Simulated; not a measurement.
# How the atoms sit in Sn

Sn in the orthorhombic space group Cmcm; a = 4.405 Å, b = 5.033 Å and c = 4.776 Å. This is the relaxed structure, by PBEsol.

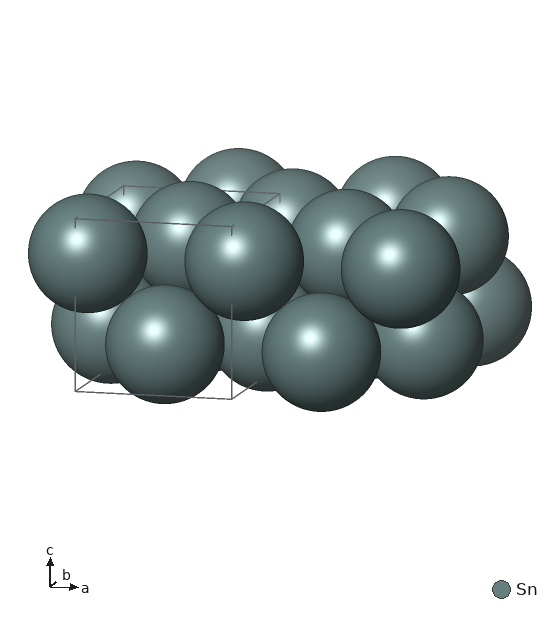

Balls are drawn so that nearest neighbours touch.

Around each Sn lie twelve Sn, at the corners of a distorted cuboctahedron, ten at 3.25–3.39 Å and two at 3.55 Å.

With 4 formula units in a cell of 105.9 Å³ the density is 7.45 g/cm³. This is not the usual form of Sn, which has the space group I4₁/amd.

Run time: 8 s on 4 threads of Arm Neoverse V2, shared host (cell relaxation, PBEsol, Sn, 2 atoms, k-mesh 12×12×8, cutoff 420 eV).
